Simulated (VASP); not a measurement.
# Electron bands of TiBr₂

A single layer of TiBr₂ with a hexagonal cell, 3.2 Å from its lowest to its highest nuclei, a = 3.629 Å in the plane. The bands below were taken from a PBEsol calculation by VASP (a plane-wave cutoff of 300 eV and 9 × 9 × 1 k-points). Dots are the computed points. Zero is the Fermi level.

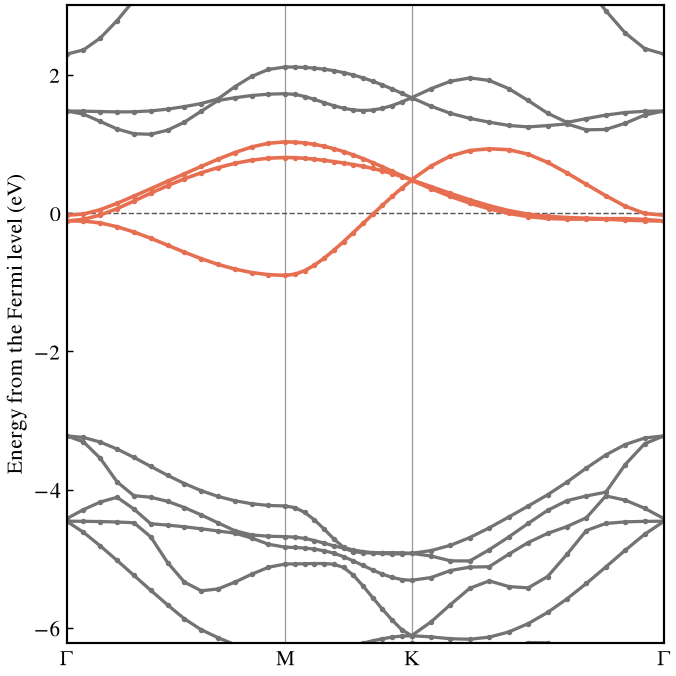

There is no gap: three bands pass through the Fermi level on the path. The lowest of them runs from −0.90 eV at M to 0.47 eV at K. Another, higher up, runs from −0.11 eV at Γ to 0.80 eV at M. Spin–orbit coupling isn't included.

Run time: 18 s on 2 MPI ranks of AMD EPYC 7R43 (Zen 3), shared host (VASP, SCF, bands and DOS, PBEsol, TiBr2, 3 atoms, k-mesh 9×9×1, cutoff 300 eV).
